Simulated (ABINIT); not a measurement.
**CuCl (Nantokite): changed settings of a GW run in ABINIT**

What do changed inputs do to GW on CuCl (Nantokite)?

Method: PBE and many-body steps on it, plane waves, in ABINIT 10.8.3.

The database entry behind the starting cell differs from later determinations by our own check (0.1 to 0.3 % short, probably kX units), so it need not match the best structure at ambient conditions.

In doubt: a PseudoDojo file used here is known to give poor structures and forces, which bears on pressures, cells, forces and phonons.

## Step 1: The starting structure

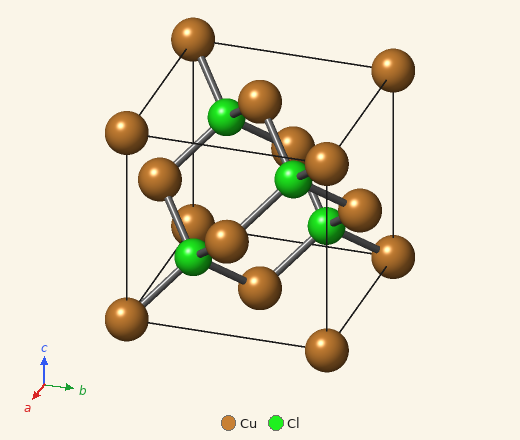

The cell as given, from a free direction (copper orange, chlorine green). This picture shows the conventional cell, with its axes. Bonds to atoms that aren't drawn are left out. Some periodic images of atoms are drawn too.

The cell and positions come from the Crystallography Open Database and are kept as given unless a step says otherwise.

## Step 2: Screening, 4×4×4 mesh, 86 bands, screening to 163.3 eV

This step: ABINIT 10.8.3; RPA screening on PBE, plane waves, norm-conserving pseudopotentials.

The RPA dielectric matrix is built and inverted for each q.

run.abi reads:

```
acell 3*1.0 Angstrom
rprim 
  -0.000000000000 2.702850000000 2.702850000000
  2.702850000000 -0.000000000000 2.702850000000
  2.702850000000 2.702850000000 -0.000000000000
ntypat 2
znucl 29 17
natom 2
typat 1 2
xred 
  0.000000000000 0.000000000000 0.000000000000
  0.250000000000 0.250000000000 0.250000000000
pp_dirpath "pseudos"
pseudos "Cu.upf, Cl.upf"
ecut 42
ngkpt 4 4 4
nshiftk 1
shiftk 0 0 0
kptopt 1
chksymbreak 0
istwfk *1
occopt 1
irdwfk 1
optdriver 3
nband 86
ecuteps 6
inclvkb 2
awtr 1
symchi 1
indata_prefix "in"
outdata_prefix "out"
tmpdata_prefix "tmp"
```

Run with:

```bash
$ OMP_NUM_THREADS=1 mpirun -n 4 abinit run.abi > log
```

What it wrote:

```text
.Version 10.8.3 of ABINIT. v10.8.2 released Aug 2026.

 Symmetries : space group F-4 3 m (#216); Bravais cF (face-center cubic)
[... echo of the input left out ...]
== DATASET  1 ==================================================================
-   mpi_nproc: 4, omp_nthreads: 1 (-1 if OMP is not activated)

--- !DatasetInfo
iteration_state: {dtset: 1, }
dimensions: {natom: 2, nkpt: 8, mband: 86, nsppol: 1, nspinor: 1, nspden: 1, mpw: 3490, }
cutoff_energies: {ecut:  42.0, pawecutdg:  -1.0, }
electrons: {nelect:   2.60000000E+01, charge:   0.00000000E+00, occopt:   1.00000000E+00, tsmear:   1.00000000E-02, }

 SCREENING: Calculation of the susceptibility and dielectric matrices

 Based on a program developped by R.W. Godby, V. Olevano, G. Onida, and L. Reining.
 Incorporated in ABINIT by V. Olevano, G.-M. Rignanese, and M. Torrent.
.Using double precision arithmetic ; gwpc =  8

[... cell and pseudopotentials left out ...]
--------------------------------------------------------------------------------

 ==== K-mesh for the wavefunctions ====
 Number of points in the irreducible wedge :     8
[... list of points left out ...]
 Together with 24 symmetry operations and time-reversal symmetry
 yields    64 points in the full Brillouin Zone.

 ==== Q-mesh for the screening function ====
 Number of points in the irreducible wedge :     8
[... list of points left out ...]
 Together with 24 symmetry operations and time-reversal symmetry
 yields    64 points in the full Brillouin Zone.

 setmesh: FFT mesh size selected  =    30x   30x   30
          total number of points  =        27000

 vcoul_init : cutoff-mode = AUXILIARY_FUNCTION
 q-points for optical limit:   1
     1)      0.000010    0.000020    0.000030

- screening: taking advantage of time-reversal symmetry
- Maximum band index for partially occupied states nbvw = 13
- Remaining bands to be divided among processors   nbcw = 73
- Number of bands treated by each node ~18

 Number of electrons calculated from density =   26.0000; Expected =   26.0000
 average of density, n =  0.097562
 r_s =    1.3475
 omega_plasma =   30.1298 [eV]

 calculating chi0 at frequencies [eV] :
  1    0.000000E+00    0.000000E+00
  2    0.000000E+00    3.012979E+01

--------------------------------------------------------------------------------
  q-point number  1        q = ( 0.000000, 0.000000, 0.000000) [r.l.u.]
--------------------------------------------------------------------------------
[... chi0 elements left out ...]
 For q-point:  0.000010 0.000020 0.000030
  dielectric constant =  15.0208
  dielectric constant without local fields =  15.4055

  Average fulfillment of the sum rule on Im[epsilon] for q-point    1 :     43.48  [%]
[... wings left out ...]
  q-point number  2        q = ( 0.250000, 0.000000, 0.000000) [r.l.u.]
--------------------------------------------------------------------------------
[... chi0 elements left out ...]
  Average fulfillment of the sum rule on Im[epsilon] for q-point    2 :     52.36  [%]

 [... 6 further q-points ...]
```

It took 26 s on 4 MPI ranks of Intel Xeon 6975P-C (Granite Rapids), shared host; peak memory 0.82 GiB.

Numbers from this step:

```yaml
eps_infinity_with_local_fields_on_this_mesh_along_the_program_s_q_direction: 15.02
the_same_without_local_fields: 15.41
plasma_frequency: 30.13 eV
plane_waves_in_the_screening_matrix: 169
```

Local fields lower ε∞ by 2 %. On a Γ-centred mesh this coarse the value itself is usually too large, while a short band sum pulls it down.

## Step 3: Base

The self-energy is evaluated for the states that the input lists, and the levels follow from it, in one-shot runs by the linearised quasiparticle equation.

This step: G0W0 on PBE, plane waves, norm-conserving pseudopotentials.

run.abi: that of step 2 with these lines changed.

```diff
@@ -23,8 +23,15 @@
 irdwfk 1
-optdriver 3
+optdriver 4
 nband 86
+gwcalctyp 0
+ecutsigx 42
+symsigma 1
+nkptgw 1
+kptgw 
+  0.0000000000 0.0000000000 0.0000000000
+bdgw 
+  11 17
 ecuteps 6
-inclvkb 2
-awtr 1
-symchi 1
+irdscr 1
+ppmodel 1
 indata_prefix "in"
```

What it wrote:

```text
.Version 10.8.3 of ABINIT. v10.8.2 released Aug 2026.

 Symmetries : space group F-4 3 m (#216); Bravais cF (face-center cubic)
[... echo of the input left out ...]
== DATASET  1 ==================================================================
-   mpi_nproc: 4, omp_nthreads: 1 (-1 if OMP is not activated)

--- !DatasetInfo
iteration_state: {dtset: 1, }
dimensions: {natom: 2, nkpt: 8, mband: 86, nsppol: 1, nspinor: 1, nspden: 1, mpw: 3490, }
cutoff_energies: {ecut:  42.0, pawecutdg:  -1.0, }
electrons: {nelect:   2.60000000E+01, charge:   0.00000000E+00, occopt:   1.00000000E+00, tsmear:   1.00000000E-02, }

 SIGMA: Calculation of the GW corrections

 Based on a program developped by R.W. Godby, V. Olevano, G. Onida, and L. Reining.
 Incorporated in ABINIT by V. Olevano, G.-M. Rignanese, and M. Torrent.
.Using double precision arithmetic ; gwpc =  8

[... cell and pseudopotentials left out ...]
--------------------------------------------------------------------------------

 ==== K-mesh for the wavefunctions ====
 Number of points in the irreducible wedge :     8
[... list of points left out ...]
 Together with 24 symmetry operations and time-reversal symmetry
 yields    64 points in the full Brillouin Zone.

 ==== Q-mesh for screening function ====
 Number of points in the irreducible wedge :     8
[... list of points left out ...]
 Together with 24 symmetry operations and time-reversal symmetry
 yields    64 points in the full Brillouin Zone.

 vcoul_init : cutoff-mode = AUXILIARY_FUNCTION
 q-points for optical limit:   1
     1)      0.000010    0.000020    0.000030
 setmesh: FFT mesh size selected  =    45x   45x   45
          total number of points  =        91125

 Number of electrons calculated from density =   26.0000; Expected =   26.0000
 average of density, n =  0.097562
 r_s =    1.3475
 omega_plasma =   30.1298 [eV]

 === KS Band Gaps ===
  >>>> For spin  1
   Minimum direct gap =   0.5332 [eV], located at k-point      :   0.0000  0.0000  0.0000
   Fundamental gap    =   0.5332 [eV], Top of valence bands at :   0.0000  0.0000  0.0000
                                       Bottom of conduction at :   0.0000  0.0000  0.0000
 SIGMA fundamental parameters:
 PLASMON POLE MODEL  1
 number of plane-waves for SigmaX                 3479
 number of plane-waves for SigmaC and W            169
 number of plane-waves for wavefunctions          3479
 number of bands                                    86
 number of independent spin polarizations            1
 number of spinorial components                      1
 number of k-points in IBZ                           8
 number of q-points in IBZ                           8
 number of symmetry operations                      24
 number of k-points in BZ                           64
 number of q-points in BZ                           64
 number of frequencies for dSigma/dE                 9
 frequency step for dSigma/dE [eV]                0.25
 number of omega for Sigma on real axis              0
 max omega for Sigma on real axis  [eV]           0.00
 zcut for avoiding poles [eV]                     0.10

 EPSILON^-1 parameters (SCR file):
 dimension of the eps^-1 matrix on file            169
 dimension of the eps^-1 matrix used               169
 number of plane-waves for wavefunctions          3479
 number of bands                                    86
 number of q-points in IBZ                           8
 number of frequencies                               2
 number of real frequencies                          1
 number of imag frequencies                          1

 matrix elements of self-energy operator (all in [eV])

 Perturbative Calculation

--- !SelfEnergy_ee
iteration_state: {dtset: 1, }
kpoint     : [   0.000,    0.000,    0.000, ]
spin       : 1
KS_gap     :    0.533
QP_gap     :    1.104
Delta_QP_KS:    0.571
data: !SigmaeeData |
     Band     E0 <VxcDFT>   SigX SigC(E0)      Z dSigC/dE  Sig(E)    E-E0       E
       11   4.477 -28.892 -35.810   6.406   0.744  -0.345 -29.273  -0.381   4.096
       12   4.477 -28.892 -35.810   6.406   0.744  -0.345 -29.273  -0.381   4.096
       13   4.477 -28.892 -35.810   6.406   0.744  -0.345 -29.273  -0.381   4.096
       14   5.010 -10.297  -5.901  -4.163   0.814  -0.228 -10.107   0.190   5.200
       15  11.118 -11.248  -5.973  -4.526   0.808  -0.237 -10.643   0.605  11.724
       16  11.118 -11.248  -5.973  -4.526   0.808  -0.237 -10.643   0.605  11.724
       17  11.118 -11.248  -5.973  -4.526   0.808  -0.237 -10.643   0.605  11.724

== END DATASET(S) ==============================================================
================================================================================

 -outvars: echo values of variables after computation  --------
           etotal      0.0000000000E+00
            nband          86
             nkpt           8
          spgroup         216
 [... the other variables as echoed above ...]

 Calculation completed.
```

Run time: 5.8 s. Hardware: 4 MPI ranks; peak memory 0.75 GiB.

Numbers from this step:

* G0W0 gap on the points computed: 1.104 eV
* starting gap on the mesh: 0.5333 eV
* k of the valence top: 0, 0, 0
* k of the conduction bottom: 0, 0, 0
* Z at the valence top: 0.744
* Z at the conduction bottom: 0.814
* least direct G0W0 gap on the computed points: 1.104 eV

The gap on the mesh goes from 0.53 eV to 1.10 eV, a correction of +0.57 eV.

## Step 4: No symmetry in the self-energy

run.abi: that of step 3 with these lines changed.

```diff
@@ -27,3 +27,3 @@
 ecutsigx 42
-symsigma 1
+symsigma 0
 nkptgw 1
```

What it wrote:

```text
.Version 10.8.3 of ABINIT. v10.8.2 released Aug 2026.

 Symmetries : space group F-4 3 m (#216); Bravais cF (face-center cubic)
[... echo of the input left out ...]
== DATASET  1 ==================================================================
-   mpi_nproc: 4, omp_nthreads: 1 (-1 if OMP is not activated)

--- !DatasetInfo
iteration_state: {dtset: 1, }
dimensions: {natom: 2, nkpt: 8, mband: 86, nsppol: 1, nspinor: 1, nspden: 1, mpw: 3490, }
cutoff_energies: {ecut:  42.0, pawecutdg:  -1.0, }
electrons: {nelect:   2.60000000E+01, charge:   0.00000000E+00, occopt:   1.00000000E+00, tsmear:   1.00000000E-02, }

 SIGMA: Calculation of the GW corrections

 Based on a program developped by R.W. Godby, V. Olevano, G. Onida, and L. Reining.
 Incorporated in ABINIT by V. Olevano, G.-M. Rignanese, and M. Torrent.
.Using double precision arithmetic ; gwpc =  8

[... cell and pseudopotentials left out ...]
--------------------------------------------------------------------------------

 ==== K-mesh for the wavefunctions ====
 Number of points in the irreducible wedge :     8
[... list of points left out ...]
 Together with 24 symmetry operations and time-reversal symmetry
 yields    64 points in the full Brillouin Zone.

 ==== Q-mesh for screening function ====
 Number of points in the irreducible wedge :     8
[... list of points left out ...]
 Together with 24 symmetry operations and time-reversal symmetry
 yields    64 points in the full Brillouin Zone.

 vcoul_init : cutoff-mode = AUXILIARY_FUNCTION
 q-points for optical limit:   1
     1)      0.000010    0.000020    0.000030
 setmesh: FFT mesh size selected  =    45x   45x   45
          total number of points  =        91125

 Number of electrons calculated from density =   26.0000; Expected =   26.0000
[...]
number of q-points in BZ                           64
 number of frequencies for dSigma/dE                 9
 frequency step for dSigma/dE [eV]                0.25
 number of omega for Sigma on real axis              0
 max omega for Sigma on real axis  [eV]           0.00
 zcut for avoiding poles [eV]                     0.10

 EPSILON^-1 parameters (SCR file):
 dimension of the eps^-1 matrix on file            169
 dimension of the eps^-1 matrix used               169
 number of plane-waves for wavefunctions          3479
 number of bands                                    86
 number of q-points in IBZ                           8
 number of frequencies                               2
 number of real frequencies                          1
 number of imag frequencies                          1

 matrix elements of self-energy operator (all in [eV])

 Perturbative Calculation

--- !SelfEnergy_ee
iteration_state: {dtset: 1, }
kpoint     : [   0.000,    0.000,    0.000, ]
spin       : 1
KS_gap     :    0.533
QP_gap     :    1.104
Delta_QP_KS:    0.571
data: !SigmaeeData |
     Band     E0 <VxcDFT>   SigX SigC(E0)      Z dSigC/dE  Sig(E)    E-E0       E
       11   4.477 -28.892 -35.810   6.406   0.744  -0.345 -29.273  -0.381   4.096
       12   4.477 -28.892 -35.810   6.406   0.744  -0.345 -29.273  -0.381   4.096
       13   4.477 -28.892 -35.810   6.406   0.744  -0.345 -29.273  -0.381   4.096
       14   5.010 -10.297  -5.901  -4.163   0.814  -0.228 -10.107   0.190   5.200
       15  11.118 -11.248  -5.973  -4.526   0.808  -0.237 -10.643   0.605  11.724
       16  11.118 -11.248  -5.973  -4.526   0.808  -0.237 -10.643   0.605  11.723
       17  11.118 -11.248  -5.973  -4.526   0.808  -0.237 -10.643   0.606  11.724

== END DATASET(S) ==============================================================
================================================================================

 -outvars: echo values of variables after computation  --------
           etotal      0.0000000000E+00
            nband          86
             nkpt           8
          spgroup         216
 [... the other variables as echoed above ...]

 Calculation completed.
```

Wall time 21 s (4 MPI ranks); peak memory 0.75 GiB; 82 s of CPU time.

Numbers from this step:

```
G0W0 gap on the points computed              : 1.104 eV
starting gap on the mesh                     : 0.5333 eV
k of the valence top                         : 0, 0, 0
k of the conduction bottom                   : 0, 0, 0
Z at the valence top                         : 0.744
Z at the conduction bottom                   : 0.814
least direct G0W0 gap on the computed points : 1.104 eV
```

Against G0W0 in ABINIT (4×4×4 mesh, 86 bands, screening to 163.3 eV, Godby-Needs plasmon pole), the gap moves by +0.000 eV.

## Step 5: Scissors in G

run.abi: that of step 4 with these lines changed.

```diff
@@ -27,3 +27,3 @@
 ecutsigx 42
-symsigma 0
+symsigma 1
 nkptgw 1
@@ -36,2 +36,3 @@
 ppmodel 1
+mbpt_sciss 0.5 eV
 indata_prefix "in"
```

What it wrote:

```text
.Version 10.8.3 of ABINIT. v10.8.2 released Aug 2026.

 Symmetries : space group F-4 3 m (#216); Bravais cF (face-center cubic)
[... echo of the input left out ...]
== DATASET  1 ==================================================================
-   mpi_nproc: 4, omp_nthreads: 1 (-1 if OMP is not activated)

--- !DatasetInfo
iteration_state: {dtset: 1, }
dimensions: {natom: 2, nkpt: 8, mband: 86, nsppol: 1, nspinor: 1, nspden: 1, mpw: 3490, }
cutoff_energies: {ecut:  42.0, pawecutdg:  -1.0, }
electrons: {nelect:   2.60000000E+01, charge:   0.00000000E+00, occopt:   1.00000000E+00, tsmear:   1.00000000E-02, }

 SIGMA: Calculation of the GW corrections

 Based on a program developped by R.W. Godby, V. Olevano, G. Onida, and L. Reining.
 Incorporated in ABINIT by V. Olevano, G.-M. Rignanese, and M. Torrent.
.Using double precision arithmetic ; gwpc =  8

[... cell and pseudopotentials left out ...]
--------------------------------------------------------------------------------

 ==== K-mesh for the wavefunctions ====
 Number of points in the irreducible wedge :     8
[... list of points left out ...]
 Together with 24 symmetry operations and time-reversal symmetry
 yields    64 points in the full Brillouin Zone.

 ==== Q-mesh for screening function ====
 Number of points in the irreducible wedge :     8
[... list of points left out ...]
 Together with 24 symmetry operations and time-reversal symmetry
 yields    64 points in the full Brillouin Zone.

 vcoul_init : cutoff-mode = AUXILIARY_FUNCTION
 q-points for optical limit:   1
     1)      0.000010    0.000020    0.000030
 setmesh: FFT mesh size selected  =    45x   45x   45
          total number of points  =        91125

 Number of electrons calculated from density =   26.0000; Expected =   26.0000
[...]
number of frequencies for dSigma/dE                 9
 frequency step for dSigma/dE [eV]                0.25
 number of omega for Sigma on real axis              0
 max omega for Sigma on real axis  [eV]           0.00
 zcut for avoiding poles [eV]                     0.10
 scissor energy [eV]                              0.50

 EPSILON^-1 parameters (SCR file):
 dimension of the eps^-1 matrix on file            169
 dimension of the eps^-1 matrix used               169
 number of plane-waves for wavefunctions          3479
 number of bands                                    86
 number of q-points in IBZ                           8
 number of frequencies                               2
 number of real frequencies                          1
 number of imag frequencies                          1

 matrix elements of self-energy operator (all in [eV])

 Perturbative Calculation

--- !SelfEnergy_ee
iteration_state: {dtset: 1, }
kpoint     : [   0.000,    0.000,    0.000, ]
spin       : 1
KS_gap     :    0.533
QP_gap     :    1.173
Delta_QP_KS:    0.639
data: !SigmaeeData |
     Band     E0 <VxcDFT>   SigX SigC(E0)      Z dSigC/dE  Sig(E)    E-E0       E
       11   4.477 -28.892 -35.810   6.422   0.744  -0.344 -29.261  -0.369   4.108
       12   4.477 -28.892 -35.810   6.422   0.744  -0.344 -29.261  -0.369   4.108
       13   4.477 -28.892 -35.810   6.422   0.744  -0.344 -29.261  -0.369   4.108
       14   5.010 -10.297  -5.901  -4.178   0.815  -0.227 -10.027   0.270   5.280
       15  11.118 -11.248  -5.973  -4.537   0.809  -0.237 -10.556   0.692  11.810
       16  11.118 -11.248  -5.973  -4.537   0.809  -0.237 -10.556   0.692  11.810
       17  11.118 -11.248  -5.973  -4.537   0.809  -0.237 -10.556   0.692  11.810

== END DATASET(S) ==============================================================
================================================================================

 -outvars: echo values of variables after computation  --------
           etotal      0.0000000000E+00
            nband          86
             nkpt           8
          spgroup         216
 [... the other variables as echoed above ...]

 Calculation completed.
```

Run time: 4.6 s. Hardware: 4 MPI ranks; peak memory 0.59 GiB.

This step gave:

```yaml
g0w0_gap_on_the_points_computed: 1.172 eV
starting_gap_on_the_mesh: 0.5333 eV
k_of_the_valence_top: 0, 0, 0
k_of_the_conduction_bottom: 0, 0, 0
z_at_the_valence_top: 0.744
z_at_the_conduction_bottom: 0.815
least_direct_g0w0_gap_on_the_computed_points: 1.172 eV
```

(Continued in part 2 of 2.)

[Paths, hosts, dates, memory and timing lines, banners, echoed tables and standing remarks are left out of the program output.]

[Logs are printed without paths, hosts, clocks, repeated set-up lines and the standing remarks that a program may print on its own settings, such as how far it seeks lower states.]

[Runs of the session that timed out or met a known fault of the program may be left out.]

[Hosts, paths, dates, database ids (printed as entryN), source tags and the programs' standing remarks are cut or masked in the printed files.]

[G0W0 gaps are taken among the corrected bands and points alone; a level outside them can change the order at an edge.]

[Where the unnamed code stands beside ABINIT at settings called matched, ABINIT's density can come from a denser mesh and the files from another edition; pairs whose starting gaps differed by over 0.03 eV were left out, so agreement reads better than it is.]
